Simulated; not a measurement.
# Formation energy and levels of the substitutional impurity Ir_Mo in Na2MoO4 (Fd-3m)

Charge states of Ir_Mo in Na2MoO4 (Fd-3m), set against the band edges. Model: a cell of 56 host atoms with 1 Mo taken out and 1 Ir put in.

Method: place-levels on PBEsol runs: charge-transition levels and formation energies with image-charge correction and potential alignment at the atomic sites.

## Step 1: Starting point

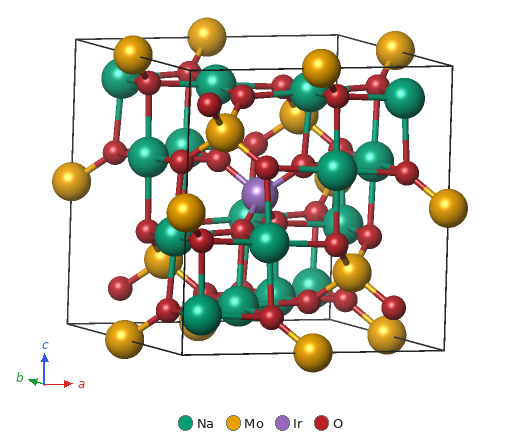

The starting structure, seen slightly off an axis (sodium teal, molybdenum orange, iridium purple, oxygen red). Some periodic images of atoms are drawn too.

The cell holds 56 atoms: 16 Na, 7 Mo, 1 Ir and 32 O. Cell: a = 9.086 Å, b = 9.086 Å, c = 9.086 Å, α = 90.0°, β = 90.0°, γ = 90.0°. It derives from Na2MoO4 (space group Fd-3m). Nearest the centre at fractional (0.500, 0.500, 0.500): Ir20 at 0.00 Å, O30 at 1.77 Å, O39 at 1.77 Å, O36 at 1.77 Å, O49 at 1.77 Å, O26 at 3.74 Å, O27 at 3.74 Å, O25 at 3.74 Å.

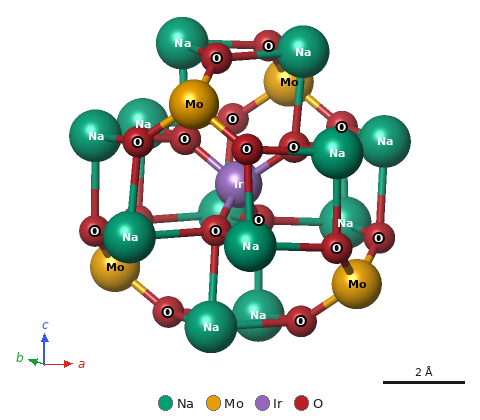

The atoms within 5 Å of the centre.

Screening for the image-charge correction: ε∞ = 2.94, ε0 = 6.43, from a response run on this crystal (DFPT, PBEsol) at that run's own cell.

The cell's shortest repeat is 9.1 Å.

## Step 2: The runs of each charge state

Levels follow from differences of total energies between charge states, each relaxed by itself.

Each atom starts 0.05 Å or so off its site in a random direction: a symmetric start keeps its symmetry, and would miss off-centre moves and Jahn–Teller distortions. Forces are taken at one point at (¼, ¼, ¼). The cell holds 2 electrons more than the neutral one, with a uniform background that keeps it neutral on the whole. The electron count is odd, so at least one spin is unpaired; this run locks the moment at 1 μB.

The sampling was tested on the host first: at the k-points planned (1x1x1 shifted 0.25 0.25 0.25) its energy lies 0.000 eV an atom from the dense-mesh value, under the bound of 0.02 eV set for this test; that bounds the host's error, not the defect's.

One of the inputs; charge, spin and start change from state to state.

The input, qm2_M1.relax/input.yaml:

```yaml
crystal:
  lattice:
    - [9.08573038, 0.0, 0.0]
    - [0.0, 9.08573038, 0.0]
    - [0.0, 0.0, 9.08573038]
  atoms:
    - { symbol: Na, position: [0.125, 0.125, 0.125] }
    - { symbol: Na, position: [0.125, 0.625, 0.625] }
[... 1 atom line left out ...]
    - { symbol: Na, position: [0.625, 0.625, 0.125] }
[... 4 atom lines left out ...]
    - { symbol: Na, position: [0.375, 0.375, 0.125] }
[... 4 atom lines left out ...]
    - { symbol: Na, position: [0.375, 0.625, 0.875] }
[... 5 atom lines left out ...]
    - { symbol: Mo, position: [0.5, 0.5, 0.5] }
[... 4 atom lines left out ...]
    - { symbol: O, position: [0.36275759, 0.36275759, 0.86275759] }
    - { symbol: O, position: [0.36275759, 0.86275759, 0.36275759] }
    - { symbol: O, position: [0.86275759, 0.36275759, 0.36275759] }
[... 2 atom lines left out ...]
    - { symbol: O, position: [0.38724241, 0.61275759, 0.61275759] }
[... 5 atom lines left out ...]
    - { symbol: O, position: [0.61275759, 0.61275759, 0.38724241] }
[... 2 atom lines left out ...]
    - { symbol: O, position: [0.61275759, 0.38724241, 0.61275759] }
[... 2 atom lines left out ...]
    - { symbol: O, position: [0.13724241, 0.63724241, 0.36275759] }
    - { symbol: O, position: [0.63724241, 0.13724241, 0.36275759] }
    - { symbol: O, position: [0.63724241, 0.63724241, 0.86275759] }
    - { symbol: O, position: [0.13724241, 0.36275759, 0.63724241] }
[... 1 atom line left out ...]
    - { symbol: O, position: [0.63724241, 0.36275759, 0.13724241] }
    - { symbol: O, position: [0.63724241, 0.86275759, 0.63724241] }
    - { symbol: O, position: [0.38724241, 0.38724241, 0.38724241] }
[... 3 atom lines left out ...]
    - { symbol: O, position: [0.36275759, 0.13724241, 0.63724241] }
    - { symbol: O, position: [0.36275759, 0.63724241, 0.13724241] }
[... 1 atom line left out ...]
    - { symbol: O, position: [0.86275759, 0.63724241, 0.63724241] }
  supercell: [1, 1, 1]
  defects: [{ substitution: { at: 19, symbol: Ir } }]
total_charge: -2
basis:
  ecutwfc: 420
  xc_grid: 2
hamiltonian:
  xc: pbesol
kpoints:
  mp_grid: { grid: [1, 1, 1], shift: [0.25, 0.25, 0.25] }
magnetization:
  spin_polarized: true
  initial_magnetization: 1
  spin_locking: { lock_magnetization: hard }
scf:
  occupations: { method: fixed }
  max_iter: 80
output:
  forces: true
  charged_corrections: { epsilon: 2.94, static_epsilon: 6.43 }
relax:
  f_tol: 0.02
  max_steps: 80
  random_displacement: { amplitude: 0.05, seed: 1592 }
checkpoint:
  write: "../qm2_M1.relax.run"
  compress: false
  write_wavefunctions: true
  write_every: 100000
```

The run is started by

```bash
$ dft run input.yaml --threads 4 --pin off --max-ram 7536MiB --backend cpu --events-out ev --progress --plain --runs-dir out
```

The relaxed structure is kept and the sampling changed to a 2×2×2 shifted mesh.

The run of this state that the levels use, under PBEsol:

The input, qm2_M1.point/input.yaml:

```yaml
crystal:
  checkpoint: "../qm2_M1.relax.run"
  host: checkpoint
total_charge: -2
basis:
  ecutwfc: 420
  xc_grid: 2
hamiltonian:
  xc: pbesol
kpoints:
  mp_grid: { grid: [2, 2, 2], shift: [0.5, 0.5, 0.5] }
magnetization:
  spin_polarized: true
  initial_magnetization: 1
  spin_locking: { lock_magnetization: hard }
scf:
  occupations: { method: fermi_dirac, width: 0.01 }
  max_iter: 80
output:
  forces: true
  eigenvalues: true
  charged_corrections:
    epsilon: 2.94
    static_epsilon: 6.43
    defect_position: [0.5, 0.5, 0.5]
  eigenstates: { localisation: true }
  populations: true
  efg: {}
checkpoint:
  read: "../qm2_M1.relax.run"
  write: "../qm2_M1.point.run"
  compress: false
  write_wavefunctions: false
  write_every: 100000
```

Relaxations under PBEsol at one point at (¼, ¼, ¼); times on 4 threads of Arm Neoverse V1, shared host:

```tsv
charge	moment (μB)	occupations	outcome	steps	largest displacement against the far atoms (Å)	time
−2	1	fixed	converged	14	0.27	6.8 min
−1	0	fixed	converged	5	0.09	52 s
0	1	fixed	converged	7	0.15	2.5 min
−1	2	fixed	converged	10	0.36	5 min
```

Single points under PBEsol at a 2×2×2 shifted mesh; times on 4 threads of Arm Neoverse V1, shared host:

```tsv
charge	moment (μB)	occupations	outcome	time
−2	1	fermi-dirac	converged	2.6 min
−1	0	fermi-dirac	converged	55 s
0	1	fermi-dirac	converged	2 min
−1	2	fermi-dirac	converged	1.9 min
```

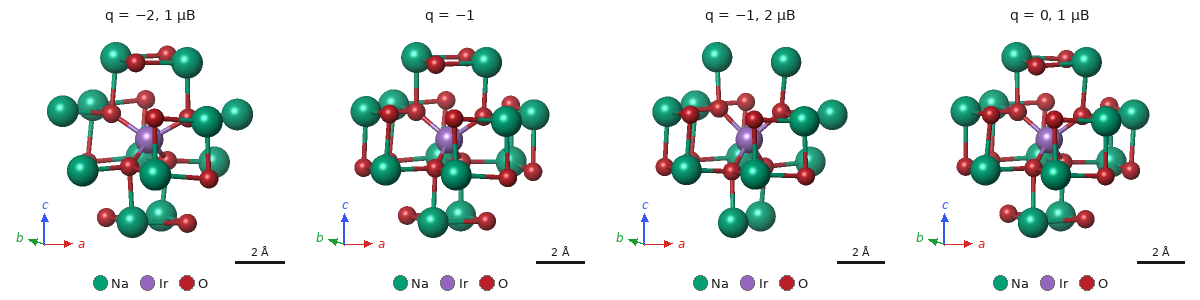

The structures near the centre after relaxation with PBEsol, by charge.

Distances (Å) from Ir20 to the nearest atoms after relaxation with PBEsol:

```tsv
charge	moment (μB)	1.	2.	3.	4.	5.	6.
−2	1	O 1.90	O 1.90	O 1.90	O 1.90	Na 3.63	Na 3.63
−1	0	O 1.86	O 1.86	O 1.86	O 1.86	Na 3.71	Na 3.71
−1	2	O 1.86	O 1.86	O 1.86	O 1.86	Na 3.64	Na 3.64
0	1	O 1.81	O 1.81	O 1.81	O 1.81	O 3.71	O 3.71
```

## Step 3: place-levels, PBEsol

A charged cell interacts with its images and the background, and its potential has another zero than the host's. place-levels removes the first by a point-charge model, screened by the static dielectric constant since the ions have relaxed around the charge, and the second by comparing potentials at atoms far from the defect.

The host is a run of the defect-free crystal in the same cutoffs, grids and k-points, so that basis and sampling errors cancel in part in the differences. Its band edges come from a run of the primitive cell that searches the zone for them. Chemical potentials are energies per atom of Mo (bcc) and Ir (fcc), run with the same functional and cutoff.

The input, levels.point.yaml:

```yaml
host:
  run: host.point.run
  levels_from: { run: edges.point.run }
states: [qm2_M1.point.run, qm1.point.run, q0_M1.point.run, qm1_M2.point.run]
geometry_from:
  qm2_M1.point.run: qm2_M1.relax.run
  qm1.point.run: qm1.relax.run
  q0_M1.point.run: q0_M1.relax.run
  qm1_M2.point.run: qm1_M2.relax.run
  host.point.run: host.relax.run
chemical_potentials:
  Mo:
    energy: -4897.472233
    dataset: "<sha256 of the dataset>"
  Ir:
    energy: -11799.036216
    dataset: "<sha256 of the dataset>"
epsilon: 2.94
static_epsilon: 6.43
vertical:
  - { from: qm2_M1.point.run, to: qm2_M1.point_neutral.run }
  - { from: qm1.point.run, to: qm1.point_neutral.run }
  - { from: qm1_M2.point.run, to: qm1_M2.point_neutral.run }
```

The run is started by

```bash
$ dft place-levels levels.point.yaml -- --threads 4 --pin off --max-ram 7536MiB
```

Numbers of over 12 decimals in the logs are rounded to 6 here.

What it wrote:

```text
[... repeated set-up lines and file paths are left out, and long positions are rounded to six places ...]
(0/-1) 3.401 eV above the valence edge, 1.047 eV under the conduction edge
(-1/-2) 4.541 eV above the valence edge (+5.152 eV without the band-filling correction), in the conduction band
formation energy of charge 0: +7.897 eV with the Fermi level at the valence edge
formation energy of charge -1: +11.298 eV with the Fermi level at the valence edge
formation energy of charge -2: +15.839 eV with the Fermi level at the valence edge
vertical -2 to 0: no energy, since no alignment is typed
  the change from vertical[0].from (qm2_M1.point.run) to vertical[0].to (qm2_M1.point_neutral.run): by its potential at epsilon 2.94 it stands at 0.499 0.501 0.500, with an rms radius of about 2.3 Å (1.6 1.2 1.2 Å across the planes of the cell's vectors); [...]
vertical -1 to 0: no energy, since no alignment is typed
  the change from vertical[1].from (qm1.point.run) to vertical[1].to (qm1.point_neutral.run): by its potential at epsilon 2.94 it stands at 0.501 0.500 0.500, with an rms radius of about 1.7 Å (1.0 1.0 1.0 Å across the planes of the cell's vectors); [...]
vertical -1 to 0: no energy, since no alignment is typed
  the change from vertical[2].from (qm1_M2.point.run) to vertical[2].to (qm1_M2.point_neutral.run): by its potential at epsilon 2.94 it stands at 0.501 0.500 0.500, with an rms radius of about 1.7 Å (1.0 0.7 1.3 Å across the planes of the cell's vectors); [...]
  edges by pbesol of host.levels_from (edges.point.run), its mesh sampled to repeats of 32.12 Å (the valence edge +0.044 eV and the conduction edge -0.058 eV from those of the host's own run), gap 4.449 eV; the host is sampled to repeats of 25.70 Å
  the defect's cells are sampled to repeats of 25.70 Å, like sampling
  charge 0: +0.000 eV for its dipole among its images, +0.000 omitted
  charge -1: -87661.5519 eV with its correction of +0.292 eV, at epsilon 6.43, aligned at sites: +0.0580 eV, mean over 23 atomic sites at or beyond 4.54 Å from the defect at [0.5000, 0.5000, 0.5000], with +0.000000 for the charge's moments and without [...]
  charge -2: -87652.2339 eV with its correction of +1.167 eV, at epsilon 6.43, aligned at sites: +0.1156 eV, mean over 23 atomic sites at or beyond 4.54 Å from the defect at [0.5000, 0.5000, 0.5000], with +0.000000 for the charge's moments and without [...]
  charge -1: states[3] (qm1_M2.point.run) stands 0.329 eV higher, with a moment of 2.00 μB against 0.00
  of states[2] (q0_M1.point.run): its displacements don't fall off away from the defect: farther atoms stand 0.014 Å off the host's places. [...]
  of states[1] (qm1.point.run): its alignment with the host at atomic sites is doubtful: the mean over the far sites moves by -0.0696 eV from their farther parts to their nearer, more than 0.05 eV. [...]
  of states[0] (qm2_M1.point.run): it parts from the run that its charge is read beside by 2 carriers, of which the mean alone is read, by its potential at epsilon 2.94, taken for that of held ions (one typed too small widens it): that is narrow, but one of [...]
  of states[3] (qm1_M2.point.run): its alignment with the host at atomic sites is doubtful: the mean over the far sites moves by -0.0885 eV from their farther parts to their nearer, more than 0.05 eV. [...]
  of vertical[0].from (qm2_M1.point.run): its displacements don't fall off away from the defect: farther atoms stand 0.048 Å off the host's places. [...]
  of vertical[0].to (qm2_M1.point_neutral.run): its displacements don't fall off away from the defect: farther atoms stand 0.048 Å off the host's places. [...]
  of vertical[1].from (qm1.point.run): its displacements don't fall off away from the defect: farther atoms stand 0.03 Å off the host's places. [...]
  vertical[1].to (qm1.point_neutral.run): levels filled in part (TS 0.014 eV): its energy is of no whole electron's
  of vertical[1].to (qm1.point_neutral.run): its displacements don't fall off away from the defect: farther atoms stand 0.03 Å off the host's places. [...]
  of vertical[2].from (qm1_M2.point.run): its displacements don't fall off away from the defect: farther atoms stand 0.036 Å off the host's places. [...]
  of vertical[2].to (qm1_M2.point_neutral.run): its displacements don't fall off away from the defect: farther atoms stand 0.036 Å off the host's places. [...]
```

The job ended after 0.52 s (4 threads of Arm Neoverse V1, shared host).

Levels between the charges placed, in eV above the valence top:

```tsv
	gap (eV)	(0/−1)	(−1/−2)
PBEsol	4.45	3.40	4.54
```

Corrections by state:

```tsv
charge	moment (μB)	image terms and alignment (eV)	band filling (eV)	ε used	over the lowest of its charge, as the program ranks them, band filling apart (eV)
0	1.0	0.000	-	-	0.000
−1	0.0	0.292	-	6.43	0.000
−2	1.0	1.167	-0.611	6.43	0.000
−1	2.0	0.297	-	6.43	0.329
```

The charged structures listed were also run neutral, and place-levels reads from each pair, by the potential or the spins, how wide the charge is by which they differ; that can be the carrier of either run.

```tsv
charge	rms radius (Å)	spread where it is widest against the cell (Å)	wide from (Å)	reading
−1	1.7	0.98	1.57	narrow
−2	2.3	1.57	1.57	narrow
```

The neutral runs of these pairs need not share the spin of the lowest neutral state, and very wide values only mean spread over the cell.

From the program's caveats on the states, each cut to its opening words:

- charge 0 (1 μB): its displacements don't fall off away from the defect: farther atoms stand 0.014 Å off the host's places
- charge −1: its alignment with the host at atomic sites is doubtful: the mean over the far sites moves by -0.0696 eV from their farther parts to their nearer, more than [...]
- charge −1: its displacements don't fall off away from the defect: farther atoms stand 0.03 Å off the host's places
- charge −2 (1 μB): it parts from the run that its charge is read beside by 2 carriers, of which the mean alone is read, by its potential at epsilon 2.94, taken for that of held [...]
- charge −2 (1 μB): a band-filling correction moves a carrier to the host's band edge, which changes its energy by -0.611 eV
- charge −2 (1 μB): its alignment with the host at atomic sites is doubtful: the mean over the far sites moves by -0.1424 eV from their farther parts to their nearer, more than [...]
- charge −2 (1 μB): its displacements don't fall off away from the defect: farther atoms stand 0.048 Å off the host's places
- charge −1 (2 μB): its alignment with the host at atomic sites is doubtful: the mean over the far sites moves by -0.0885 eV from their farther parts to their nearer, more than [...]
- charge −1 (2 μB): its displacements don't fall off away from the defect: farther atoms stand 0.036 Å off the host's places

Chemical potentials of the elements' reference phases, run alike. Formation energy by charge state (elemental references; gap 4.45 eV):

```tsv
charge	at valence top (eV)	at conduction bottom (eV)	correction included (eV)
0	7.90	7.90	0.00
−1	11.30	6.85	0.29
−2	15.84	6.94	0.56
```

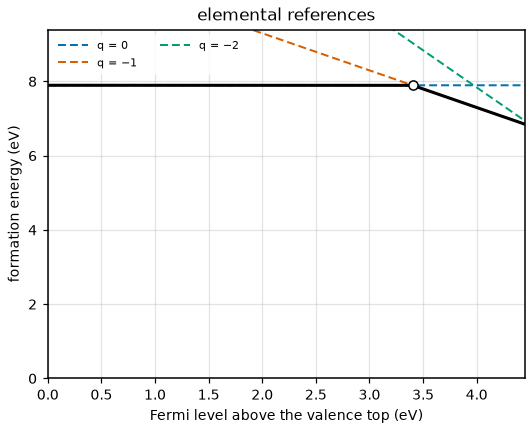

Formation energy against Fermi level; the thick line follows the lowest charge state and circles mark the transition levels.

The charge transition levels (eV, zero at the valence-band top of the host):

```tsv
	conduction bottom	valence top
Ir_Mo	4.45	0.00
```

```tsv
	level	energy (eV)
Ir_Mo	(0/−1)	3.40
Ir_Mo	(−1/−2)	4.54
```

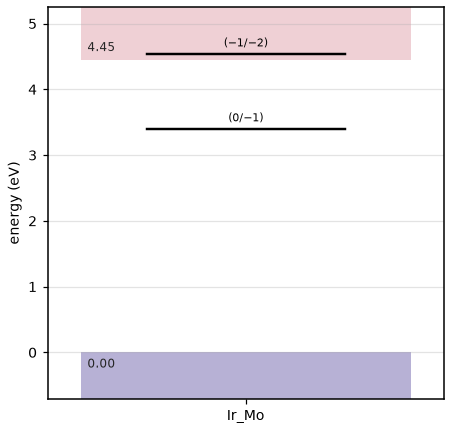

Charge transition levels. Shaded: valence and conduction bands.

## Step 4: The same at the relaxations' own k-points

The relaxations' own energies give the levels at their sampling, for comparison.

The input, levels.relax_mesh.yaml:

```yaml
host:
  run: host.relax.run
  levels_from: { run: edges.relax.run }
states: [qm2_M1.relax.run, qm1.relax.run, q0_M1.relax.run, qm1_M2.relax.run]
chemical_potentials:
  Mo:
    energy: -4897.472233
    dataset: "<sha256 of the dataset>"
  Ir:
    energy: -11799.036216
    dataset: "<sha256 of the dataset>"
```

The run is started by

```bash
$ dft place-levels levels.relax_mesh.yaml -- --threads 4 --pin off --max-ram 7536MiB
```

What it wrote:

```text
(0/-1) 3.401 eV above the valence edge, 1.047 eV under the conduction edge
[...]
formation energy of charge 0: +7.897 eV with the Fermi level at the valence edge
formation energy of charge -1: +11.298 eV with the Fermi level at the valence edge
formation energy of charge -2: +15.840 eV with the Fermi level at the valence edge
  edges by pbesol of host.levels_from (edges.relax.run), its mesh sampled to repeats of 32.12 Å (the valence edge +0.044 eV and the conduction edge -0.058 eV from those of the host's own run), gap 4.449 eV; the host is sampled to repeats of 12.85 Å
[... the lines on each state left out ...]
```

Elapsed: 0.16 s, on 4 threads.

Levels between neighbouring charges, in eV above the valence top:

```tsv
	gap (eV)	(0/−1)	(−1/−2)
one point at (¼, ¼, ¼)	4.45	3.40	4.54
a 2×2×2 shifted mesh	4.45	3.40	4.54
```

Going from one point at (¼, ¼, ¼) to a 2×2×2 shifted mesh moves the levels that carry no band-filling term by up to 0.00 eV and formation energies against the elements by up to 0.00 eV; band-filling terms, which differ between samplings, are in these energies.

## Step 5: What came out

| Item | Value |
| --- | --- |
| gap of the host | 4.45 eV (PBEsol) |
| level (0/minus 1) | 3.40 eV above the valence top |
| level (minus 1/minus 2) | 4.54 eV above the valence top, past the conduction bottom (5.15 eV above the valence top without the band-filling term) |
| lowest of the charges placed, just above the valence top (0.02 eV) | 0 |
| lowest of the charges placed, just below the conduction bottom (0.02 eV) | −1 |
| lowest formation energy at mid-gap of the charges run, elemental references | 7.90 eV |

Of the charges placed (−2, −1 and 0), the lowest changes at 3.40 eV (0/−1) above the valence top, in a gap of 4.45 eV. Charges above 0 were not placed, so these runs say nothing of levels that involve them. States placed: 0 at 1 μB; −1 at 0 μB and 2 μB; −2 at 1 μB. Other spin states or structures, where not listed, weren't placed. The program finds carriers beyond a band edge of the host and adds a band-filling term at charge −2 (-0.61 eV); steps to such a charge show no bound level, and a defect level inside a band would be read the same way. Ir is taken at its element; compounds, which aren't counted here, bound the chemical potentials and would shift these formation energies. Going from one point at (¼, ¼, ¼) to a 2×2×2 shifted mesh moves the levels that carry no band-filling term by up to 0.00 eV and formation energies against the elements by up to 0.00 eV; band-filling terms, which differ between samplings, are in these energies. The program doubts the alignment of potentials for at least one state, a sign that the cell is small. What this leaves open: PBEsol makes the gap too small and tends to spread out bound carriers; where a gas molecule sets a chemical potential or the host's formation energy, its binding is uncorrected; spin–orbit coupling, which can matter with heavy atoms, is left out.

[Logs are printed without paths, hosts, clocks, repeated set-up lines and the standing remarks that a program may print on its own settings, such as how far it seeks lower states.]

[Hosts, paths, dates, database ids (printed as entryN), source tags and the programs' standing remarks are cut or masked in the printed files.]

[Where a table of states has a column of steps, it counts the stored structures, which are thinned; the runs took as many ionic steps or more.]

[A defect's name tells the site on which it was built; relaxed atoms can leave that site.]

[For some hosts the program warned that the k-mesh of the response run may be too coarse for force constants and the static dielectric constant; such warnings are not shown here.]
